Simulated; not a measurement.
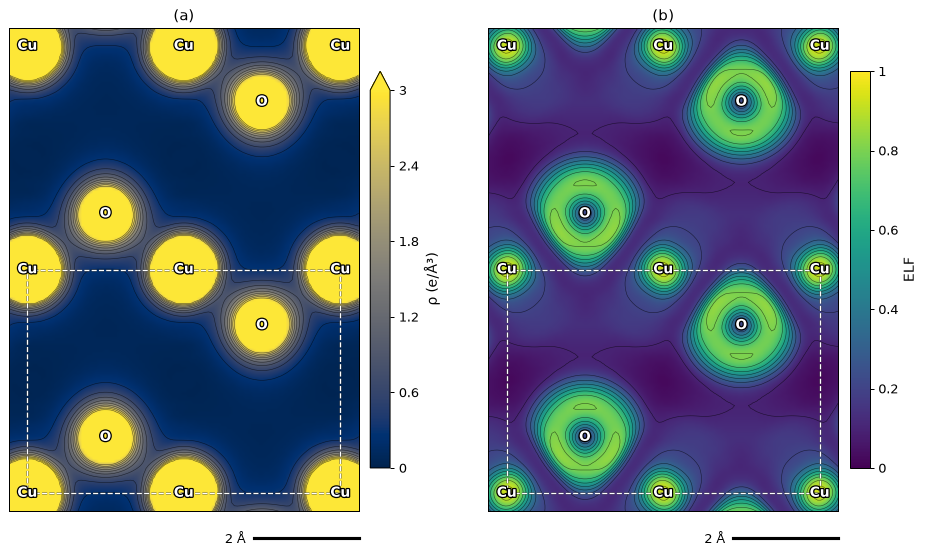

The picture shows: Cu$_{2}$O. (a) valence pseudo-density; (b) ELF on the (010) plane of the conventional cell.

Space group Cmme; not relaxed (largest force 0.3 eV/Å); computed pressure about 3 GPa in this cell.

Level of theory: Kohn-Sham DFT of a periodic cell, PBE, built-in PAW.

Core electrons are frozen (PAW), and the valence fields are smoothed inside the atomic spheres.

```
Cu O
1.0
     4.21740   -4.21740    0.00000
     4.30260    4.30260    0.00000
     0.00000    0.00000    4.26000
Cu O
8 4
Direct
  0.75000 0.25000 0.50000
  0.25000 0.75000 0.50000
  0.00000 0.00000 0.00000
  0.50000 0.50000 0.00000
  0.25000 0.25000 0.50000
  0.75000 0.75000 0.50000
  0.50000 0.00000 0.00000
  0.00000 0.50000 0.00000
  0.50000 0.25000 0.25000
  0.00000 0.75000 0.25000
  0.00000 0.25000 0.75000
  0.50000 0.75000 0.75000
```

> What does the map show?

Atoms in the plane: Cu and O. Cu–O (1.83 Å): the density is about 0.85 e/Å³ at the midpoint; the ELF peaks at about 0.85 in the valence shell of O, 0.6 Å from its nucleus, and is about 0.25 at the midpoint; no shared electron pair shows on this line. Between the atoms the lowest density in this plane is 0.04 e/Å³. The features right at Cu lie inside the PAW spheres, where the map follows smoothed inner orbitals and isn't to be read closely.

> Does the calculation make it a metal, or give it a gap?

It is gapped, with a Kohn–Sham gap of 0.52 eV on the k-point mesh (the band edges may lie off the mesh, which would make the gap smaller).

Cost: a run of the PBE single point behind this (6 atoms in its input) took 4.7 s (wall time) on 2 threads of Arm Neoverse V1, with a peak memory of 0.39 GiB. The command was `dft run input.yaml --threads 2 --pin off --max-ram 5632MiB --backend cpu --events-out ev --progress --plain --runs-dir out`. The host was shared, so the time is rough. The program was a development build.
